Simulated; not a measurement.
# Zone-centre vibrations of Cu₂O

Cuprite (Cu₂O) in the cubic space group Pn3̄m, a = 4.246 Å. The modes were computed with r²SCAN by linear response (a plane-wave cutoff of 500 eV and 8 × 8 × 8 k-points), at the computed lattice constants. Each line is drawn with a width of 6 cm⁻¹, chosen for the plot; the lines are those of transverse modes, and the longitudinal ones of polar modes lie higher.

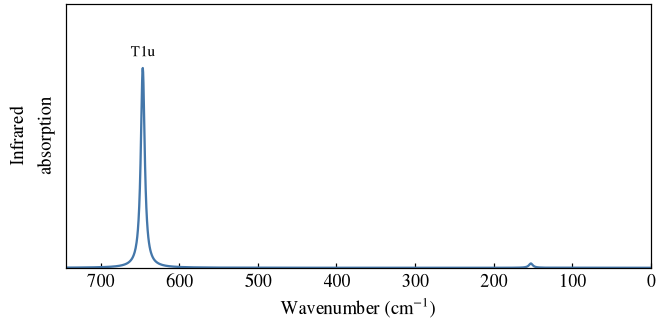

The primitive cell has six atoms, so there are 15 optical modes at the zone centre; they fall on six frequencies. In the infrared spectrum the T1u mode at 646.4 cm⁻¹ stands out. The vibrations raise the dielectric constant from 8.31 (electrons alone) to 9.17.

Run time: 6.3 min on 4 threads of Arm Neoverse V1, shared host (DFPT phonons, r2SCAN, Cu2O, 6 atoms, k-mesh 8×8×8, cutoff 500 eV).
